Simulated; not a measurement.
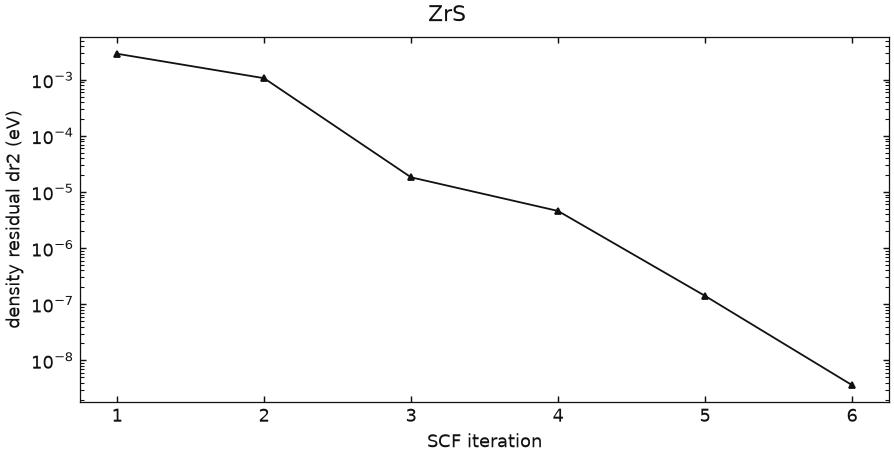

The plot shows the SCF iterations of a calculation: density residual dr2. The starting density is a sum of atomic densities corrected by a trained network.

ZrS (2 atoms in the cell), run with an electronic-structure code.

```
crystal:
  lattice:
    - [0.0, 2.4307669697, 2.9169203636]
    - [2.4307669697, 0.0, 2.9169203636]
    - [2.4307669697, 2.4307669697, 0.0]
  atoms:
    - { symbol: Zr, position: [0.0, 0.0, 0.0] }
    - { symbol: S, position: [0.5, 0.5, 0.5] }
basis:
  ecutwfc: 420
kpoints:
  mp_grid: { grid: [22, 22, 22] }
hamiltonian:
  xc: pbesol
scf:
  occupations: { method: gaussian, width: 1.0 }
  max_iter: 75
output:
  forces: true
  eigenvalues: true
  stress: true
```

Command:
```bash
dft run input.yaml --threads 1 --pin off --max-ram 2560MiB --backend cpu --events-out ev --progress --plain --runs-dir out
```

Question: Was self-consistency reached?

Answer: It converged, after 6 iterations. The residual falls at every step.

Question: Is anything amiss with this input?

Answer: The input holds a fault (a smearing of electronvolts). The SCF closed all the same, which doesn't make the results meaningful for the real system.

The run behind this (2 atoms in its input) took 10 s of wall time on one thread of Intel Xeon 6975P-C (Granite Rapids), with a peak memory of 0.67 GiB. The host was shared, so the time is rough. The program was a development build.
